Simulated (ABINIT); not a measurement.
# Dielectric calculation of CsSnI₃ (part 1 of 3)

- system: CsSnI₃ (Pm-3m, 5 atoms in the cell)
- method: Kohn-Sham DFT of a periodic cell, PBEsol, PseudoDojo NC SR PBEsol v0.4.1 standard, no spin polarisation (ABINIT 10.8.3)

The structure derives from an entry of the Crystallography Open Database.

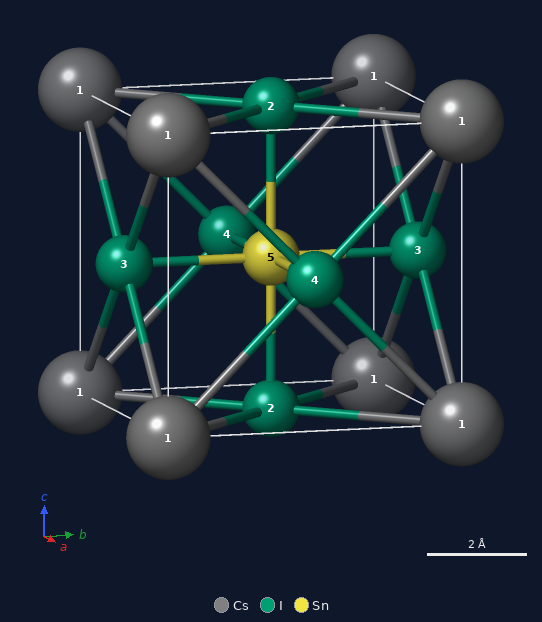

The structure (ball-and-stick view of the cell of the calculation, seen slightly off an axis; atoms are numbered from 1 in the order of the input). Near neighbours in the crystal (not all of them lie inside the picture): Cs has 12 I at 4.39 Å; I has 4 Cs at 4.39 Å and 2 Sn at 3.10 Å; Sn has 6 I at 3.10 Å.

## Input file
```
ndtset 3

pp_dirpath "./"
pseudos "Cs.upf, I.upf, Sn.upf"

acell 3*1.0 Angstrom
rprim
     6.2057000000     0.0000000000     0.0000000000
     0.0000000000     6.2057000000     0.0000000000
     0.0000000000     0.0000000000     6.2057000000
ntypat 3
znucl 55 53 50
natom 5
typat 1 2 2 2 3
xred
            0.0            0.0            0.0
            1/2            1/2            0.0
            1/2            0.0            1/2
            0.0            1/2            1/2
            1/2            1/2            1/2

ecut 32.0

ngkpt 4 4 4
nshiftk 1
shiftk 0.5 0.5 0.5

ixc -116133

nband 22
occopt 1

nstep 80
diemac 6.0

prteig 0
prtebands 0
prtwf 0
prtden 0
prtpot 0

kptopt1 1
tolvrs1 1.0e-15
prtwf1 1

iscf2 -3
rfelfd2 2
rfdir2 1 1 1
getwfk2 1
kptopt2 2
nqpt2 1
qpt2 0.0 0.0 0.0
tolwfr2 1.0e-18
prtwf2 1

rfelfd3 3
rfdir3 1 1 1
getwfk3 1
getddk3 2
kptopt3 2
nqpt3 1
qpt3 0.0 0.0 0.0
tolvrs3 1.0e-9
```

## File mrgddb.in
```
merged_DDB
CsSnI3
2
runo_DS1_DDB
runo_DS3_DDB
```

## File anaddb.abi
```
ddb_filepath "merged_DDB"
output_file "anaddb.abo"
outdata_prefix "ana"
asr 1
chneut 1
dipdip 1
dieflag 2
enunit 0
```

Launch command:
```bash
mpirun --bind-to none -np 4 abinit run.abi > log 2>&1
mrgddb < mrgddb.in > mrgddb.log 2>&1
anaddb anaddb.abi > anaddb.log 2>&1
```

## Output
```
.Version 10.8.3 of ABINIT
 DATASET    1 : space group Pm -3 m (#221); Bravais cP (primitive cubic)
================================================================================
 Values of the parameters that define the memory need for DATASET  1.
     intxc =       0    ionmov =       0      iscf =       7    lmnmax =       8
     lnmax =       8     mgfft =      60  mpssoang =       4    mqgrid =    3001
     natom =       5  nloc_mem =       1    nspden =       1   nspinor =       1
    nsppol =       1      nsym =      48    n1xccc =    2501    ntypat =       3
    occopt =       1   xclevel =       2
       mpw =       13979          nfft =      216000          nkpt =           4
================================================================================
================================================================================

 DATASET    2 : space group Pm -3 m (#221); Bravais cP (primitive cubic)
================================================================================
 Values of the parameters that define the memory need for DATASET  2 (RF).
     intxc =       0      iscf =      -3    lmnmax =       8     lnmax =       8
     mgfft =      60  mpssoang =       4    mqgrid =    3001     natom =       5
  nloc_mem =       1    nspden =       1   nspinor =       1    nsppol =       1
      nsym =      48    n1xccc =    2501    ntypat =       3    occopt =       1
   xclevel =       2
      nfft =      216000          nkpt =          32
================================================================================
================================================================================

 DATASET    3 : space group Pm -3 m (#221); Bravais cP (primitive cubic)
================================================================================
 Values of the parameters that define the memory need for DATASET  3 (RF).
     intxc =       0      iscf =       7    lmnmax =       8     lnmax =       8
     mgfft =      60  mpssoang =       4    mqgrid =    3001     natom =       5
  nloc_mem =       1    nspden =       1   nspinor =       1    nsppol =       1
      nsym =      48    n1xccc =    2501    ntypat =       3    occopt =       1
   xclevel =       2
      nfft =      216000          nkpt =          32
================================================================================
================================================================================

--------------------------------------------------------------------------------
------------- Echo of variables that govern the present computation ------------
--------------------------------------------------------------------------------
 -outvars: echo values of preprocessed input variables --------
            acell      1.8897261259E+00  1.8897261259E+00  1.8897261259E+00 Bohr
              amu      1.32905430E+02  1.26904470E+02  1.18710000E+02
           diemac      6.00000000E+00
             ecut      3.20000000E+01 Hartree
           getddk1          0
           getddk2          0
           getddk3          2
           getwfk1          0
           getwfk2          1
           getwfk3          1
             iscf1          7
             iscf2         -3
             iscf3          7
              ixc     -116133
           jdtset        1    2    3
           kptopt1          1
           kptopt2          2
           kptopt3          2
         kptrlatt        4    0    0      0    4    0      0    0    4
          kptrlen      4.69082937E+01
            natom           5
            nband1         22
            nband2         22
            nband3         22
           ndtset           3
            ngfft          60      60      60
             nkpt1          4
             nkpt2         32
             nkpt3         32
             nqpt1          0
             nqpt2          1
             nqpt3          1
            nstep          80
             nsym          48
           ntypat           3
        optdriver1          0
        optdriver2          1
        optdriver3          1
           prtden           0
        prtebands           0
           prteig           0
            prtwf1          1
            prtwf2          1
            prtwf3          0
           rfelfd1          0
           rfelfd2          2
           rfelfd3          3
            rprim      6.2057000000E+00  0.0000000000E+00  0.0000000000E+00
                       0.0000000000E+00  6.2057000000E+00  0.0000000000E+00
                       0.0000000000E+00  0.0000000000E+00  6.2057000000E+00
           shiftk      5.00000000E-01  5.00000000E-01  5.00000000E-01
          spgroup         221
           tolvrs1     1.00000000E-15
           tolvrs2     0.00000000E+00
           tolvrs3     1.00000000E-09
           tolwfr1     0.00000000E+00
           tolwfr2     1.00000000E-18
           tolwfr3     0.00000000E+00
            typat      1  2  2  2  3
           xangst      0.0000000000E+00  0.0000000000E+00  0.0000000000E+00
                       3.1028500000E+00  3.1028500000E+00  0.0000000000E+00
                       3.1028500000E+00  0.0000000000E+00  3.1028500000E+00
                       0.0000000000E+00  3.1028500000E+00  3.1028500000E+00
                       3.1028500000E+00  3.1028500000E+00  3.1028500000E+00
            xcart      0.0000000000E+00  0.0000000000E+00  0.0000000000E+00
                       5.8635367098E+00  5.8635367098E+00  0.0000000000E+00
                       5.8635367098E+00  0.0000000000E+00  5.8635367098E+00
                       0.0000000000E+00  5.8635367098E+00  5.8635367098E+00
                       5.8635367098E+00  5.8635367098E+00  5.8635367098E+00
             xred      0.0000000000E+00  0.0000000000E+00  0.0000000000E+00
                       5.0000000000E-01  5.0000000000E-01  0.0000000000E+00
                       5.0000000000E-01  0.0000000000E+00  5.0000000000E-01
                       0.0000000000E+00  5.0000000000E-01  5.0000000000E-01
                       5.0000000000E-01  5.0000000000E-01  5.0000000000E-01
            znucl       55.00000   53.00000   50.00000

================================================================================

 chkinp: Checking input parameters for consistency, jdtset=   1.

 chkinp: Checking input parameters for consistency, jdtset=   2.

 chkinp: Checking input parameters for consistency, jdtset=   3.

================================================================================
== DATASET  1 ==================================================================

--- !DatasetInfo
iteration_state: {dtset: 1, }
dimensions: {natom: 5, nkpt: 4, mband: 22, nsppol: 1, nspinor: 1, nspden: 1, mpw: 13979, }
cutoff_energies: {ecut:  32.0, pawecutdg:  -1.0, }
electrons: {nelect:   4.40000000E+01, charge:   0.00000000E+00, occopt:   1.00000000E+00, tsmear:   1.00000000E-02, }
meta: {optdriver: 0, ionmov: 0, optcell: 0, iscf: 7, paral_kgb: 0, }
...

 Real(R)+Recip(G) space primitive vectors, cartesian coordinates (Bohr,Bohr^-1):
 R(1)= 11.7270734  0.0000000  0.0000000  G(1)=  0.0852728  0.0000000  0.0000000
 R(2)=  0.0000000 11.7270734  0.0000000  G(2)=  0.0000000  0.0852728  0.0000000
 R(3)=  0.0000000  0.0000000 11.7270734  G(3)=  0.0000000  0.0000000  0.0852728
 Unit cell volume ucvol=  1.6127570E+03 bohr^3
 Angles (23,13,12)=  9.00000000E+01  9.00000000E+01  9.00000000E+01 degrees

 getcut: wavevector=  0.0000  0.0000  0.0000  ngfft=  60  60  60
         ecut(hartree)=     32.000   => boxcut(ratio)=   2.00919

--- Pseudopotential description ------------------------------------------------
- pspini: atom type   1  psp file is ./Cs.upf
  55.00000   9.00000  180301                  znucl, zion, pspdat
12 -116133 3 -1 2384                          pspcod,pspxc,lmax,lloc,mmax
     nproj     2     2     2     2

- pspini: atom type   2  psp file is ./I.upf
  53.00000   7.00000  180301                  znucl, zion, pspdat
12 -116133 2 -1 1182                          pspcod,pspxc,lmax,lloc,mmax
     nproj     2     2     2     0

- pspini: atom type   3  psp file is ./Sn.upf
  50.00000  14.00000  180301                  znucl, zion, pspdat
12 -116133 2 -1 1628                          pspcod,pspxc,lmax,lloc,mmax
     nproj     2     2     2     0

   4.79589600E+03                                ecore*ucvol(ha*bohr**3)
--------------------------------------------------------------------------------

================================================================================

--- !BeginCycle
iteration_state: {dtset: 1, }
solver: {iscf: 7, nstep: 80, nline: 4, wfoptalg: 0, }
tolerances: {tolvrs: 1.00E-15, }
...

     iter   Etot(hartree)      deltaE(h)  residm     vres2
 ETOT  1  -137.70041835048    -1.377E+02 5.637E-01 2.137E+03
 ETOT  2  -140.85248368920    -3.152E+00 5.269E-03 1.414E+03
 ETOT  3  -140.99595861119    -1.435E-01 4.510E-04 4.239E+02
 ETOT  4  -141.01339436570    -1.744E-02 3.533E-05 1.868E+02
 ETOT  5  -141.02460690424    -1.121E-02 5.636E-05 3.697E+01
 ETOT  6  -141.02661256831    -2.006E-03 2.818E-05 6.821E+00
 ETOT  7  -141.02697594956    -3.634E-04 5.981E-07 1.408E+00
 ETOT  8  -141.02706834878    -9.240E-05 2.203E-07 9.699E-02
 ETOT  9  -141.02707471012    -6.361E-06 2.805E-08 1.403E-03
 ETOT 10  -141.02707487297    -1.629E-07 3.071E-09 2.324E-05
 ETOT 11  -141.02707487942    -6.441E-09 1.528E-10 1.749E-06
 ETOT 12  -141.02707488003    -6.165E-10 2.663E-11 3.324E-07
 ETOT 13  -141.02707488013    -9.763E-11 1.952E-12 1.570E-08
 ETOT 14  -141.02707488014    -8.157E-12 2.800E-13 8.302E-10
 ETOT 15  -141.02707488014    -2.501E-12 3.378E-14 2.402E-10
 ETOT 16  -141.02707488013     8.782E-12 4.176E-15 7.566E-12
 ETOT 17  -141.02707488015    -1.467E-11 6.213E-16 4.967E-12
 ETOT 18  -141.02707488015    -3.610E-12 8.584E-17 1.751E-13
 ETOT 19  -141.02707488013     2.211E-11 1.314E-17 9.688E-14
 ETOT 20  -141.02707488014    -1.566E-11 1.755E-18 2.077E-15
 ETOT 21  -141.02707488014     2.075E-12 2.748E-19 4.014E-16

 At SCF step   21       vres2   =  4.01E-16 < tolvrs=  1.00E-15 =>converged.

 Cartesian components of stress tensor (hartree/bohr^3)
  sigma(1 1)=  3.14944360E-05  sigma(3 2)=  0.00000000E+00
  sigma(2 2)=  3.14944360E-05  sigma(3 1)=  0.00000000E+00
  sigma(3 3)=  3.14944360E-05  sigma(2 1)=  0.00000000E+00
```

Cost: the ABINIT run behind this (5 atoms in its input) took 11 min of wall time on 4 MPI ranks of Arm Neoverse V2. The host was shared with other jobs, which can slow a run.
